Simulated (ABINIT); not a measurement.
# Excitons of MgO (Fm-3m): kernels and approximations, part 2 of 3

How far does the k mesh set the exciton binding of MgO (Fm-3m)?

ABINIT 10.8.3; PBE and many-body steps on it, plane waves. Known limits of the many-body steps: not at the basis limit; bindings not settled in the k mesh.

So far. Step 5 (Excitons): The lowest state lies at 6.318 eV, 0.905 eV under the direct gap. Step 6 (Triplet (no exchange term)): The lowest triplet lies at 6.288 eV; without spin-orbit coupling triplets are dark, so no spectrum is read.

## (7) Beyond Tamm-Dancoff

Level of this step: Bethe-Salpeter equation on PBE with a scissors shift, plane waves, norm-conserving pseudopotentials (ABINIT).

File run.abi:

```
acell 3*1.0 Angstrom
rprim 
  -0.000000000000 2.097001392700 2.097001392700
  2.097001392700 0.000000000000 2.097001392700
  2.097001392700 2.097001392700 0.000000000000
ntypat 2
znucl 12 8
natom 2
typat 1 2
xred 
  0.000000000000 0.000000000000 0.000000000000
  0.500000000000 0.500000000000 0.500000000000
pp_dirpath "pseudos"
pseudos "Mg.upf, O.upf"
ecut 38
ngkpt 6 6 6
nshiftk 1
shiftk 0 0 0
kptopt 1
chksymbreak 0
istwfk *1
occopt 1
irdwfk 1
optdriver 99
bs_calctype 1
mbpt_sciss 2.328 eV
bs_loband 6
nband 10
bs_exchange_term 1
bs_coulomb_term 11
bs_coupling 1
bs_algorithm 1
bs_freq_mesh 0 11 0.1 eV
zcut 0.15 eV
ecuteps 4
ecutwfn 19
inclvkb 2
irdscr 1
indata_prefix "in"
outdata_prefix "out"
tmpdata_prefix "tmp"
```

Command:

```bash
$ OMP_NUM_THREADS=1 mpirun -n 8 abinit run.abi > log
```

Numbers of over 12 decimals in the logs are rounded to 6 here.

The program printed:

```text
.Version 10.8.3 of ABINIT. v10.8.2 released Aug 2026.

 Symmetries : space group Fm -3 m (#225); Bravais cF (face-center cubic)
[... echo of the input left out ...]
== DATASET  1 ==================================================================
-   mpi_nproc: 8, omp_nthreads: 1 (-1 if OMP is not activated)

--- !DatasetInfo
iteration_state: {dtset: 1, }
dimensions: {natom: 2, nkpt: 16, mband: 10, nsppol: 1, nspinor: 1, nspden: 1, mpw: 531, }
cutoff_energies: {ecut:  19.0, pawecutdg:  -1.0, }
electrons: {nelect:   1.60000000E+01, charge:   0.00000000E+00, occopt:   1.00000000E+00, tsmear:   1.00000000E-02, }

 Exciton: Calculation of dielectric properties by solving the Bethe-Salpeter equation
 in frequency domain and reciprocal space on a transitions basis set.
 Based on a program developed by L. Reining, V. Olevano, F. Sottile,
 S. Albrecht, and G. Onida. Incorporated in ABINIT by M. Giantomassi.

.Using double precision arithmetic ; gwpc =  8

[... cell and pseudopotentials left out ...]
--------------------------------------------------------------------------------

 ==== K-mesh for the wavefunctions ====
 Number of points in the irreducible wedge :    16
[... list of points left out ...]
 Together with 48 symmetry operations and time-reversal symmetry
 yields   216 points in the full Brillouin Zone.

 ==== Q-mesh for the screening function ====
 Number of points in the irreducible wedge :    16
[... list of points left out ...]
 Together with 48 symmetry operations and time-reversal symmetry
 yields   216 points in the full Brillouin Zone.

 vcoul_init : cutoff-mode = AUXILIARY_FUNCTION
 q-points for optical limit:   1
     1)      0.000010    0.000020    0.000030
 setmesh: FFT mesh size selected  =    15x   15x   15
[...]
q = (  0.728261  0.000000  0.000000) [r.l.u.]
 q = (  0.000000  0.728261  0.000000) [r.l.u.]
 q = (  0.000000  0.000000  0.728261) [r.l.u.]
 q = (  0.000000  0.630693  0.630693) [r.l.u.]
 q = (  0.630693  0.000000  0.630693) [r.l.u.]
 q = (  0.630693  0.630693  0.000000) [r.l.u.]
 Number of electrons calculated from density =   15.9481; Expected =   16.0000
 average of density, n =  0.128141
 r_s =    1.2305
 omega_plasma =   34.5302 [eV]

. Writing resonant excitonic Hamiltonian on file out_BSR; file size=   0.01 [Gb].
. Writing coupling excitonic Hamiltonian on file out_BSC; file size=   0.01 [Gb].
. Direct diagonalization of the full excitonic Hamiltonian, Matrix size= 2592
. Using LAPACK sequential version to solve FHv = ev with H positive definite.
 First excitonic eigenvalue:    6.32 [eV].
 Last  excitonic eigenvalue:   19.69 [eV].

 GW  direct gap       7.22  0.00 [eV]
 EXC direct gap       6.32  0.00 [eV]
 EXC binding energy   0.90  0.00 [eV]

 Excitonic eigenvalues up to the GW energy gap [eV]
*** (  6.32  0.00)
*** (  6.32  0.00)
*** (  6.32  0.00)

 Macroscopic dielectric function:
 omega [eV] <KS_RPA_nlf>  <GW_RPA_nlf>  <BSE>
   0.0000   2.5816   0.0000   2.2734   0.0000   2.5455  -0.0000
   0.1000   2.5818   0.0006   2.2735   0.0003   2.5457   0.0005
   0.2000   2.5824   0.0012   2.2738   0.0005   2.5462   0.0011
[...]
0.8000   2.5940   0.0047   2.2793   0.0022   2.5569   0.0043
   0.9000   2.5974   0.0053   2.2809   0.0025   2.5600   0.0049

 Writing KS-RPA macroscopic dielectric function without local fields to file: out_RPA_NLF_MDF
 Writing GW-RPA macroscopic dielectric function without local fields to file: out_GW_NLF_MDF
 Writing EXC Macroscopic dielectric function to file: out_EXC_MDF

== END DATASET(S) ==============================================================
================================================================================

 -outvars: echo values of variables after computation  --------
           etotal      0.0000000000E+00
            nband          10
             nkpt          16
          spgroup         225
 [... the other variables as echoed above ...]

 Calculation completed.
```

Wall time 86 s (8 MPI ranks of INTEL XEON PLATINUM 8581C at 2.10GHz (Emerald Rapids), shared host); peak memory 0.77 GiB.

This step gave:

| Property | Result |
| --- | --- |
| direct gap of the transition levels | 7.223 eV |
| transitions in the window | 1296 |
| lowest state | 6.32 eV |
| binding of the lowest state below the direct gap | 0.9030 eV |
| Coulomb term of one mesh cell | 0.8551 eV |

The binding is 1.1 times the screened Coulomb term of one mesh cell (0.86 eV), so it is not shown settled.

The lowest state lies at 6.320 eV, 0.903 eV under the direct gap.

The ε₂ has structure finer than the step of the table below, so its rows give means over 1 eV, whole bins alone (the curve runs from 0 to 10.9 eV). Peaks (eV: height): BSE 6.3: 2.90, 7.7: 7.75, 8.6: 2.36, 9.4: 6.80, 10.6: 2.86; no electron-hole interaction 7.2: 1.01, 8.8: 3.31, 9.5: 1.88, 10.6: 3.94; Kohn-Sham, no shift 4.9: 1.03, 6.5: 3.26, 7.2: 1.84, 8.3: 3.94, 9.2: 4.11, 9.9: 4.87, 10.6: 4.17.

Mean over the three Cartesian directions of q; broadening 0.15 eV; transition window only. Limits: finite bands, cutoff and mesh; exciton not shown settled in the k mesh. ε₂ against photon energy; means over each step:

```
photon energy (eV)      BSE  no electron-hole interaction  Kohn-Sham, no shift
                 1  0.00554                       0.00282              0.00602
                 2   0.0122                       0.00592               0.0136
                 3   0.0218                       0.00981               0.0262
                 4   0.0394                        0.0153               0.0729
                 5   0.0908                        0.0246                0.445
                 6     1.06                        0.0490                0.843
                 7     1.15                         0.413                 1.36
                 8     3.15                         0.287                 1.98
                 9     3.02                          1.61                 2.83
                10     2.53                          1.27                 3.29
```

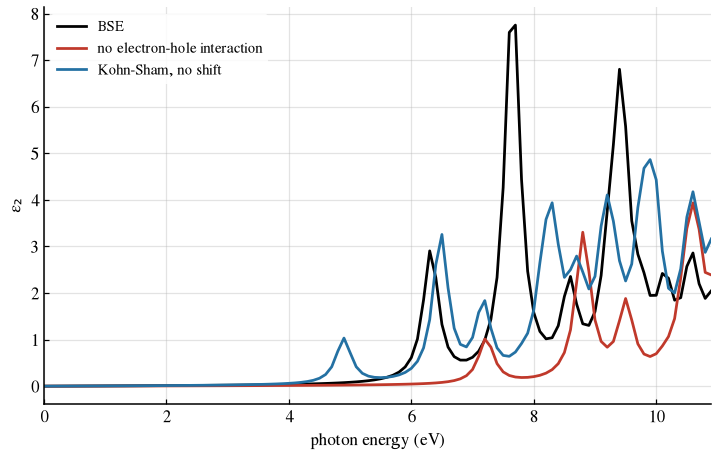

ε₂ against photon energy.

## (8) Dielectric constant by perturbation theory

ε∞ sets how strongly the crystal screens. Perturbation theory gives it with local fields and without a sum over empty bands.

This step: DFT, PBE, linear response to an electric field, plane waves, norm-conserving pseudopotentials.

File run.abi:

```
acell 3*1.0 Angstrom
rprim 
  -0.000000000000 2.097001392700 2.097001392700
  2.097001392700 0.000000000000 2.097001392700
  2.097001392700 2.097001392700 0.000000000000
ntypat 2
znucl 12 8
natom 2
typat 1 2
xred 
  0.000000000000 0.000000000000 0.000000000000
  0.500000000000 0.500000000000 0.500000000000
pp_dirpath "pseudos"
pseudos "Mg.upf, O.upf"
ecut 38
ngkpt 10 10 10
nshiftk 1
shiftk 0.5 0.5 0.5
chksymbreak 0
ndtset 3
nband 8
occopt 1
istwfk *1
nstep 60
tolwfr1 1e-18
iscf2 -3
rfelfd2 2
kptopt2 2
getwfk2 1
tolwfr2 1e-18
rfelfd3 3
kptopt3 2
getwfk3 1
getddk3 2
tolvrs3 1e-08
rfdir 1 1 1
nqpt2 1
nqpt3 1
qpt 0 0 0
prtwf3 0
prtden 0
optforces1 0
optstress1 0
kptopt1 1
indata_prefix "in"
outdata_prefix "out"
tmpdata_prefix "tmp"
```

The program printed:

```text
.Version 10.8.3 of ABINIT. v10.8.2 released Aug 2026.

 DATASET    1 : space group Fm -3 m (#225); Bravais cF (face-center cubic)
[... echo of the input left out ...]
== DATASET  1 ==================================================================
-   mpi_nproc: 8, omp_nthreads: 1 (-1 if OMP is not activated)

--- !DatasetInfo
iteration_state: {dtset: 1, }
dimensions: {natom: 2, nkpt: 110, mband: 8, nsppol: 1, nspinor: 1, nspden: 1, mpw: 1410, }
cutoff_energies: {ecut:  38.0, pawecutdg:  -1.0, }
[...]
(from electric field response)
   if specified in the inputs, charge neutrality has been imposed
     j1       j2             matrix element
  dir pert dir pert     real part    imaginary part

[...]
2    2   3    4         0.0000000000         0.0000000000
   3    2   3    4        -1.9840444808         0.0000000000

== END DATASET(S) ==============================================================
================================================================================

 -outvars: echo values of variables after computation  --------
          spgroup         225
 [... the other variables as echoed above ...]

 Calculation completed.
```

It took 59 s on 8 MPI ranks; peak memory 0.89 GiB; 7.8 min of CPU time.

The field response gives a mean ε∞ of 3.18, which the model screening below takes as its input.

## (9) Model screening

This step: Bethe-Salpeter equation on PBE with a scissors shift, plane waves, norm-conserving pseudopotentials.

File run.abi:

```
acell 3*1.0 Angstrom
rprim 
  -0.000000000000 2.097001392700 2.097001392700
  2.097001392700 0.000000000000 2.097001392700
  2.097001392700 2.097001392700 0.000000000000
ntypat 2
znucl 12 8
natom 2
typat 1 2
xred 
  0.000000000000 0.000000000000 0.000000000000
  0.500000000000 0.500000000000 0.500000000000
pp_dirpath "pseudos"
pseudos "Mg.upf, O.upf"
ecut 38
ngkpt 6 6 6
nshiftk 1
shiftk 0 0 0
kptopt 1
chksymbreak 0
istwfk *1
occopt 1
irdwfk 1
optdriver 99
bs_calctype 1
mbpt_sciss 2.328 eV
bs_loband 6
nband 10
bs_exchange_term 1
bs_coulomb_term 21
bs_coupling 0
bs_algorithm 2
bs_freq_mesh 0 13 0.1 eV
zcut 0.15 eV
ecuteps 4
ecutwfn 19
inclvkb 2
mdf_epsinf 3.18
irdden 1
bs_haydock_niter 300
bs_haydock_tol -0.02 0
indata_prefix "in"
outdata_prefix "out"
tmpdata_prefix "tmp"
```

The program printed:

```text
.Version 10.8.3 of ABINIT. v10.8.2 released Aug 2026.

 Symmetries : space group Fm -3 m (#225); Bravais cF (face-center cubic)
[... echo of the input left out ...]
== DATASET  1 ==================================================================
-   mpi_nproc: 8, omp_nthreads: 1 (-1 if OMP is not activated)

--- !DatasetInfo
iteration_state: {dtset: 1, }
dimensions: {natom: 2, nkpt: 16, mband: 10, nsppol: 1, nspinor: 1, nspden: 1, mpw: 531, }
cutoff_energies: {ecut:  19.0, pawecutdg:  -1.0, }
[...]
0.1000   2.5818   0.0006   2.2735   0.0003   2.5389   0.0005
   0.2000   2.5824   0.0012   2.2738   0.0005   2.5394   0.0010
[...]
0.8000   2.5940   0.0047   2.2793   0.0022   2.5499   0.0042
   0.9000   2.5974   0.0053   2.2809   0.0025   2.5529   0.0048

== END DATASET(S) ==============================================================
================================================================================

 -outvars: echo values of variables after computation  --------
           etotal      0.0000000000E+00
            nband          10
             nkpt          16
          spgroup         225
 [... the other variables as echoed above ...]

 Calculation completed.
```

Wall time 5.7 s (8 MPI ranks); peak memory 0.57 GiB; 44 s of CPU time.

This step gave:

```
direct gap of the transition levels : 7.223 eV
transitions in the window           : 1296
Coulomb term of one mesh cell       : 0.8116 eV
```

## (10) Empty states on the mesh, 8×8×8 mesh, 22 bands

This step: DFT, PBE, plane waves, norm-conserving pseudopotentials.

File run.abi:

```
acell 3*1.0 Angstrom
rprim 
  -0.000000000000 2.097001392700 2.097001392700
  2.097001392700 0.000000000000 2.097001392700
  2.097001392700 2.097001392700 0.000000000000
ntypat 2
znucl 12 8
natom 2
typat 1 2
xred 
  0.000000000000 0.000000000000 0.000000000000
  0.500000000000 0.500000000000 0.500000000000
pp_dirpath "pseudos"
pseudos "Mg.upf, O.upf"
ecut 38
ngkpt 8 8 8
nshiftk 1
shiftk 0.11 0.21 0.31
kptopt 3
chksymbreak 0
iscf -2
irdden 1
istwfk *1
nband 22
nbdbuf 4
tolwfr 1e-09
nstep 60
prtvol 0
indata_prefix "in"
outdata_prefix "out"
tmpdata_prefix "tmp"
```

The program printed:

```text
.Version 10.8.3 of ABINIT. v10.8.2 released Aug 2026.

 Symmetries : space group Fm -3 m (#225); Bravais cF (face-center cubic)
[... echo of the input left out ...]
== DATASET  1 ==================================================================
-   mpi_nproc: 8, omp_nthreads: 1 (-1 if OMP is not activated)

--- !DatasetInfo
iteration_state: {dtset: 1, }
dimensions: {natom: 2, nkpt: 512, mband: 22, nsppol: 1, nspinor: 1, nspden: 1, mpw: 1406, }
cutoff_energies: {ecut:  38.0, pawecutdg:  -1.0, }
[...]
-2.47970   -1.25785   -1.25784   -1.25783   -0.45567    0.17513    0.17741    0.17762
   0.36067    0.75949    0.76826    0.76827    0.91673    0.97347    0.98110    1.08266
   1.08312    1.08993    1.58785    1.59771    1.59877    1.63871
 prteigrs : prtvol=0 or 1, do not print more k-points.

== END DATASET(S) ==============================================================
================================================================================

 -outvars: echo values of variables after computation  --------
            nband          22
             nkpt         512
          spgroup         225
 [... the other variables as echoed above ...]

 Calculation completed.
```

Run time: 20 s. Hardware: 8 MPI ranks; peak memory 0.75 GiB; 2.6 min of CPU time.

Numbers from this step:

```
gap                                                           : 4.981 eV
k of the valence top                                          : 0.0138, 0.0263, 0.0388
k of the conduction bottom                                    : 0.0138, 0.0263, 0.0388
least direct gap                                              : 4.981 eV
k points computed                                             : 512
lowest point of the top converged band, above the valence top : 24.83 eV
```

On this mesh the gap is 4.981 eV.

## (11) Denser, shifted k mesh (8×8×8)

This step: Bethe-Salpeter equation on PBE with a scissors shift, plane waves, norm-conserving pseudopotentials.

Changes to run.abi since step 10:

```diff
@@ -20,10 +20,23 @@
 chksymbreak 0
-iscf -2
+istwfk *1
+occopt 1
+irdwfk 1
+optdriver 99
+bs_calctype 1
+mbpt_sciss 2.328 eV
+bs_loband 6
+nband 10
+bs_exchange_term 1
+bs_coulomb_term 21
+bs_coupling 0
+bs_algorithm 2
+bs_freq_mesh 0 13 0.1 eV
+zcut 0.15 eV
+ecuteps 3
+ecutwfn 19
+inclvkb 2
+mdf_epsinf 3.18
 irdden 1
-istwfk *1
-nband 22
-nbdbuf 4
-tolwfr 1e-09
-nstep 60
-prtvol 0
+bs_haydock_niter 300
+bs_haydock_tol -0.02 0
 indata_prefix "in"
```

The program printed:

```text
.Version 10.8.3 of ABINIT. v10.8.2 released Aug 2026.

 Symmetries : space group Fm -3 m (#225); Bravais cF (face-center cubic)
[... echo of the input left out ...]
== DATASET  1 ==================================================================
-   mpi_nproc: 8, omp_nthreads: 1 (-1 if OMP is not activated)

--- !DatasetInfo
iteration_state: {dtset: 1, }
dimensions: {natom: 2, nkpt: 512, mband: 10, nsppol: 1, nspinor: 1, nspden: 1, mpw: 531, }
cutoff_energies: {ecut:  19.0, pawecutdg:  -1.0, }
[...]
0.1000   2.5687   0.0006   2.2646   0.0003   2.6029   0.0006
   0.2000   2.5693   0.0011   2.2649   0.0005   2.6035   0.0012
[...]
0.8000   2.5805   0.0046   2.2703   0.0022   2.6151   0.0047
   0.9000   2.5837   0.0051   2.2718   0.0025   2.6185   0.0053

== END DATASET(S) ==============================================================
================================================================================

 -outvars: echo values of variables after computation  --------
           etotal      0.0000000000E+00
            nband          10
             nkpt         512
          spgroup         225
 [... the other variables as echoed above ...]

 Calculation completed.
```

Elapsed: 33 s, on 8 MPI ranks; peak memory 1.8 GiB; 4.4 min of CPU time.

Numbers from this step:

| Property | Result |
| --- | --- |
| direct gap of the transition levels | 7.309 eV |
| transitions in the window | 3072 |
| Coulomb term of one mesh cell | 0.6087 eV |

The ε₂ has structure finer than the step of the table below, so its rows give means over 1 eV, whole bins alone (the curve runs from 0 to 13 eV). Peaks (eV: height): BSE 6.7: 3.16, 7.2: 4.68, 8.8: 3.79, 9.9: 4.59, 12.1: 6.22; no electron-hole interaction 11.8: 3.68; Kohn-Sham, no shift 9.5: 3.65, 11.0: 5.27.

Mean over the three Cartesian directions of q; broadening 0.15 eV; transition window only. Limits: finite bands, cutoff and mesh; exciton not shown settled in the k mesh. Table of ε₂ by photon energy; means over each step:

```
photon energy (eV)      BSE  no electron-hole interaction  Kohn-Sham, no shift
                 1  0.00597                       0.00275              0.00582
                 2   0.0131                       0.00579               0.0130
                 3   0.0234                       0.00956               0.0242
                 4   0.0416                        0.0148               0.0535
                 5   0.0870                        0.0232                0.319
                 6    0.477                        0.0418                0.982
                 7     3.04                         0.224                 1.19
                 8     2.59                         0.750                 1.85
                 9     3.31                          1.02                 3.22
                10     3.21                          1.70                 2.94
                11     1.99                          2.73                 4.32
                12     3.98                          3.12                 3.85
```

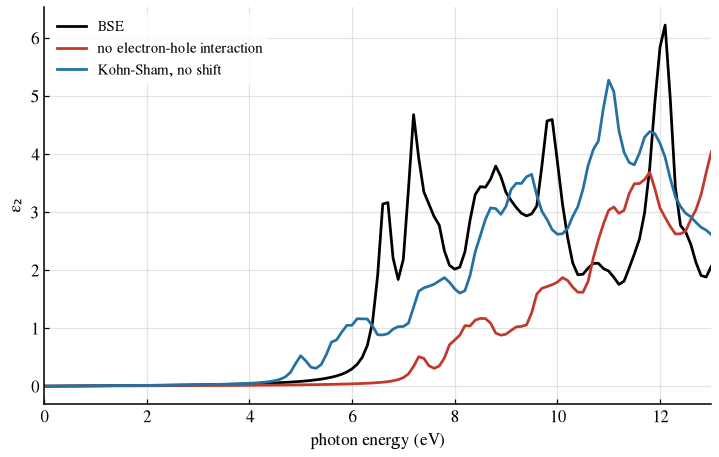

ε₂ against photon energy.

## (12) Empty states on the mesh, 12×12×12 mesh, 22 bands

This step: DFT, PBE, plane waves, norm-conserving pseudopotentials.

File run.abi:

```
acell 3*1.0 Angstrom
rprim 
  -0.000000000000 2.097001392700 2.097001392700
  2.097001392700 0.000000000000 2.097001392700
  2.097001392700 2.097001392700 0.000000000000
ntypat 2
znucl 12 8
natom 2
typat 1 2
xred 
  0.000000000000 0.000000000000 0.000000000000
  0.500000000000 0.500000000000 0.500000000000
pp_dirpath "pseudos"
pseudos "Mg.upf, O.upf"
ecut 38
ngkpt 12 12 12
nshiftk 1
shiftk 0.11 0.21 0.31
kptopt 3
chksymbreak 0
iscf -2
irdden 1
istwfk *1
nband 22
nbdbuf 4
tolwfr 1e-09
nstep 60
prtvol 0
indata_prefix "in"
outdata_prefix "out"
tmpdata_prefix "tmp"
```

The program printed:

```text
.Version 10.8.3 of ABINIT. v10.8.2 released Aug 2026.

 Symmetries : space group Fm -3 m (#225); Bravais cF (face-center cubic)
[... echo of the input left out ...]
== DATASET  1 ==================================================================
-   mpi_nproc: 8, omp_nthreads: 1 (-1 if OMP is not activated)

--- !DatasetInfo
iteration_state: {dtset: 1, }
dimensions: {natom: 2, nkpt: 1728, mband: 22, nsppol: 1, nspinor: 1, nspden: 1, mpw: 1411, }
cutoff_energies: {ecut:  38.0, pawecutdg:  -1.0, }
[...]
-2.47971   -1.25784   -1.25783   -1.25783   -0.45592    0.17665    0.17768    0.17777
   0.35908    0.76365    0.76768    0.76769    0.91142    0.97793    0.98148    1.08181
   1.08202    1.08522    1.59329    1.59846    1.59893    1.63309
 prteigrs : prtvol=0 or 1, do not print more k-points.

== END DATASET(S) ==============================================================
================================================================================

 -outvars: echo values of variables after computation  --------
            nband          22
             nkpt        1728
          spgroup         225
 [... the other variables as echoed above ...]

 Calculation completed.
```

Run time: 62 s. Hardware: 8 MPI ranks; peak memory 1.4 GiB; 8.2 min of CPU time.

This step gave:

```
gap                                                           : 4.934 eV
k of the valence top                                          : 0.0092, 0.0175, 0.0258
k of the conduction bottom                                    : 0.0092, 0.0175, 0.0258
least direct gap                                              : 4.934 eV
k points computed                                             : 1728
lowest point of the top converged band, above the valence top : 24.69 eV
```

On this mesh the gap is 4.934 eV.

(Part 2 of 3 ends here.)

[Paths, hosts, dates, memory and timing lines, banners, echoed tables and standing remarks are left out of the program output.]

[Logs are printed without paths, hosts, clocks, repeated set-up lines and the standing remarks that a program may print on its own settings, such as how far it seeks lower states.]

[Runs of the session that timed out or met a known fault of the program may be left out.]

[Hosts, paths, dates, database ids (printed as entryN), source tags and the programs' standing remarks are cut or masked in the printed files.]

[G0W0 gaps are taken among the corrected bands and points alone; a level outside them can change the order at an edge.]

[Where the unnamed code stands beside ABINIT at settings called matched, ABINIT's density can come from a denser mesh and the files from another edition; pairs whose starting gaps differed by over 0.03 eV were left out, so agreement reads better than it is.]
